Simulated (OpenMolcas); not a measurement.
**Multiconfigurational calculation for Ni²⁺**

- system: Ni²⁺, among 6 point charges of −1 e at 2.25 Å, trigonal antiprism (D3d), axial distortion 0.89, whose field is part of the energies.
- method: state-averaged SS-CASPT2, IPEA shift 0.25, imaginary shift 0.1 hartree, closed shells 3s 3p correlated, active space 8 electrons in the shell 3d, basis ANO-RCC-VDZP, DKH2 scalar Hamiltonian, spin-orbit coupling by RASSI with atomic mean-field integrals (OpenMolcas)

### The input
```
&GATEWAY
Coord
1

Ni 0.0 0.0 0.0
Basis=ANO-RCC-VDZP
Group=XYZ
NoMove
AngMom=0.0 0.0 0.0
AMFI
XField
3 Angstrom 0
0.000000 1.690725 1.484570 -1.000000
1.464211 -0.845363 1.484570 -1.000000
1.464211 0.845363 -1.484570 -1.000000
&SEWARD
&RASSCF
FileOrb=start.orb
Symmetry=1
Spin=3
nActEl=8 0 0
Inactive=3 6
Ras2=5 0
CIRoot=10 10 1
SDav=10
CIMx=300
Iter=120 100
PrWF=0.3
OrbListing=Nothing
MaxOrb=0
>>> COPY $Project.JobIph JOB001
&RASSCF
FileOrb=start.orb
Symmetry=1
Spin=1
nActEl=8 0 0
Inactive=3 6
Ras2=5 0
CIRoot=15 15 1
SDav=15
CIMx=300
Iter=120 100
PrWF=0.3
OrbListing=Nothing
MaxOrb=0
>>> COPY $Project.JobIph JOB002
&RASSI
NrOfJobIphs=2 10 15
1 2 3 4 5 6 7 8 9 10
1 2 3 4 5 6 7 8 9 10 11 12 13 14 15
IphNames
JOB001
JOB002
EJob
SpinOrbit
DIPRint=1.0
SOCoupling=1000.0
Subsets=2
Property=9
'ANGMOM' 1 'ANGMOM' 2 'ANGMOM' 3 'MLTPL  1' 1 'MLTPL  1' 2 'MLTPL  1' 3
'AMFI' 1 'AMFI' 2 'AMFI' 3
SOProperty=3
'ANGMOM' 1 'ANGMOM' 2 'ANGMOM' 3
>>> COPY JOB001 $Project.JobIph
&CASPT2
Multistate=10 1 2 3 4 5 6 7 8 9 10
NoMult
Frozen=2 3
IPEA=0.25
Imaginary=0.1
MaxIter=60
WThr=0.0 0.3 0.05
PrWF=0.5
NoMix
>>> COPY JOB002 $Project.JobIph
&CASPT2
Multistate=15 1 2 3 4 5 6 7 8 9 10 11 12 13 14 15
NoMult
Frozen=2 3
IPEA=0.25
Imaginary=0.1
MaxIter=60
WThr=0.0 0.3 0.05
PrWF=0.5
NoMix
```

The file start.orb holds starting orbitals from an earlier step. A driver script formed the levels outside the program, from RASSI's spin-orbit matrix and the CASPT2 energies (for multi-state variants, the effective Hamiltonian), averaged over the components of each term or state. The log and the time are those of the CASPT2 step.

Launched with:
```bash
OMP_NUM_THREADS=1 MOLCAS_MEM=1689 MOLCAS_PROJECT=a pymolcas a.inp > a.log  # once for each step of the input, in one work folder
```

### The program's output (extracts)
```
--- CASPT2 ---
Orbital specifications:
      -----------------------

      Symmetry species                           1   2
                                                ag  au
      Frozen orbitals                            2   3
      Inactive orbitals                          1   3
      Active orbitals                            5   0
      Secondary orbitals                         7  13
      Deleted orbitals                           0   0
      Number of basis functions                 15  19
Type of calculation                        SS-CASPT2
      Fock operator                              state-specific
      IPEA shift                                 0.25
      Real shift                                 0.00
      Imaginary shift                            0.10
      The input orbitals will be transformed to quasi-canonical
Reference energy:       -1521.0112367740
      E2 (Non-variational):      -0.4632515331
      Shift correction:          -0.0001258513
      E2 (Variational):          -0.4633773844
      Total energy:           -1521.4746141584
      Residual norm:              0.0000001981
      Reference weight:           0.93521
      Contributions to the CASPT2 correlation energy
      Active & Virtual Only:         -0.2306327628
      One Inactive Excited:          -0.1785771861
      Two Inactive Excited:          -0.0540415842
Reference energy:       -1521.0058510897
      E2 (Non-variational):      -0.4658358824
      Shift correction:          -0.0001300413
      E2 (Variational):          -0.4659659237
      Total energy:           -1521.4718170134
      Residual norm:              0.0000002029
      Reference weight:           0.93421
      Contributions to the CASPT2 correlation energy
      Active & Virtual Only:         -0.2322241874
      One Inactive Excited:          -0.1794360549
      Two Inactive Excited:          -0.0541756401
::    CASPT2 Root  1     Total energy:  -1521.47461416
::    CASPT2 Root  2     Total energy:  -1521.47181701
::    CASPT2 Root  3     Total energy:  -1521.47190271
::    CASPT2 Root  4     Total energy:  -1521.46912271
::    CASPT2 Root  5     Total energy:  -1521.46251822
::    CASPT2 Root  6     Total energy:  -1521.46054514
::    CASPT2 Root  7     Total energy:  -1521.46068476
::    CASPT2 Root  8     Total energy:  -1521.39500794
::    CASPT2 Root  9     Total energy:  -1521.39500038
::    CASPT2 Root 10     Total energy:  -1521.38259125
--- CASPT2 ---
Orbital specifications:
      -----------------------

      Symmetry species                           1   2
                                                ag  au
      Frozen orbitals                            2   3
      Inactive orbitals                          1   3
      Active orbitals                            5   0
      Secondary orbitals                         7  13
      Deleted orbitals                           0   0
      Number of basis functions                 15  19
Type of calculation                        SS-CASPT2
      Fock operator                              state-specific
      IPEA shift                                 0.25
      Real shift                                 0.00
      Imaginary shift                            0.10
      The input orbitals will be transformed to quasi-canonical
Reference energy:       -1520.9340957389
      E2 (Non-variational):      -0.4795761284
      Shift correction:          -0.0001353827
      E2 (Variational):          -0.4797115112
      Total energy:           -1521.4138072501
      Residual norm:              0.0000001153
      Reference weight:           0.93181
      Contributions to the CASPT2 correlation energy
      Active & Virtual Only:         -0.2376381495
      One Inactive Excited:          -0.1805395257
      Two Inactive Excited:          -0.0613984533
Reference energy:       -1520.9340957378
      E2 (Non-variational):      -0.4795150137
      Shift correction:          -0.0001352424
      E2 (Variational):          -0.4796502561
      Total energy:           -1521.4137459939
      Residual norm:              0.0000001148
      Reference weight:           0.93184
      Contributions to the CASPT2 correlation energy
      Active & Virtual Only:         -0.2375627022
      One Inactive Excited:          -0.1805770101
      Two Inactive Excited:          -0.0613753014
::    CASPT2 Root  1     Total energy:  -1521.41380725
::    CASPT2 Root  2     Total energy:  -1521.41374599
::    CASPT2 Root  3     Total energy:  -1521.40966816
::    CASPT2 Root  4     Total energy:  -1521.40957480
::    CASPT2 Root  5     Total energy:  -1521.40599937
::    CASPT2 Root  6     Total energy:  -1521.36963485
::    CASPT2 Root  7     Total energy:  -1521.36754855
::    CASPT2 Root  8     Total energy:  -1521.36744386
::    CASPT2 Root  9     Total energy:  -1521.36674792
::    CASPT2 Root 10     Total energy:  -1521.36675761
::    CASPT2 Root 11     Total energy:  -1521.36396965
::    CASPT2 Root 12     Total energy:  -1521.36388657
::    CASPT2 Root 13     Total energy:  -1521.34958871
::    CASPT2 Root 14     Total energy:  -1521.34942965
::    CASPT2 Root 15     Total energy:  -1521.23013288
```

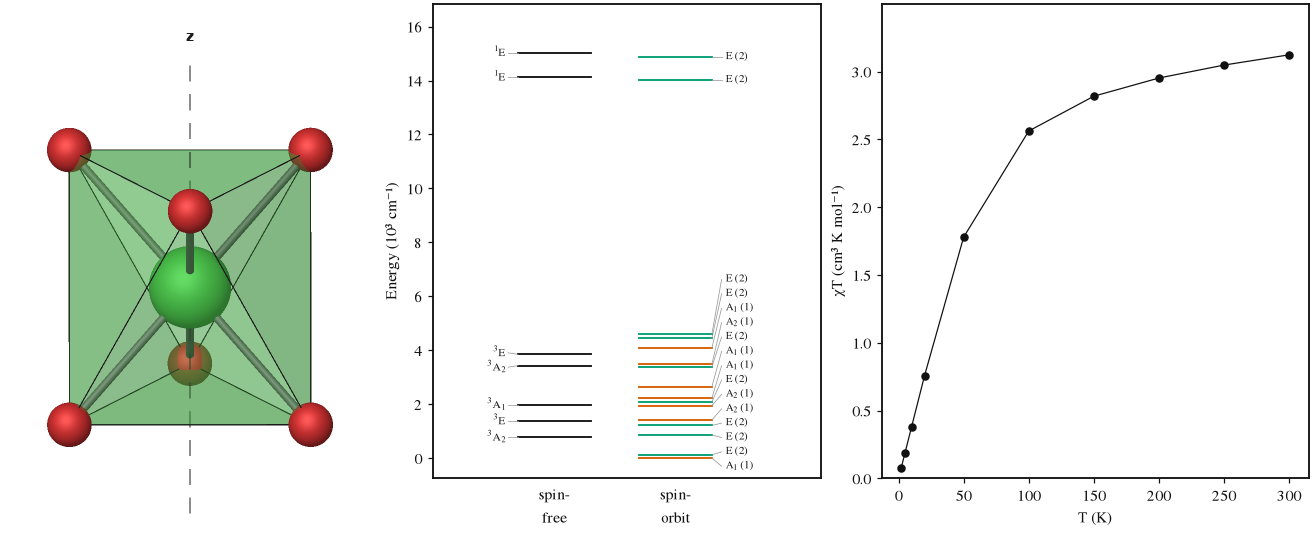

Fig. 1: Ni²⁺ (3d⁸) among 6 point charges of −1 e at 2.25 Å, arranged as: trigonal antiprism (D3d), axial distortion 0.89, with its levels and susceptibility. Labels give the representation in O, Td, D4 or D3 as the site allows (double group for half-integer spin) where it could be assigned and, in brackets, the degeneracy; spin-free states, where drawn, share the zero of the spin-orbit levels. Powder susceptibility by Van Vleck's formula. The ground level is A₁, non-degenerate, 100 % from states of spin multiplicity 3. The next level lies at 123 cm⁻¹ (E). The lowest spin-free state is ³A₂, from the free-ion F term; of the same spin there follow at 604 cm⁻¹ (³E), 1,210 cm⁻¹ (³A₁) and 2,650 cm⁻¹ (³A₂) above it. χT is 0.0759 cm³ K mol⁻¹ at 2 K and 3.12 at 300 K, an effective moment of 5.00 μB.

### Results in brief

- outcome: converged
- energy of the lowest spin-free term: −1521.47461 hartree
- energy of the lowest spin-orbit level: −1521.47815 hartree
- CASPT2 correlation energy: −0.4634 hartree
- largest spread among components of a term: 34.9 cm⁻¹
- lowest reference weight: 0.927
- hardware: 1 CPU thread, shared host
- wall time: 1.5 s

### Remarks

Limits: point charges lack covalency, field too small at true ligand charges.
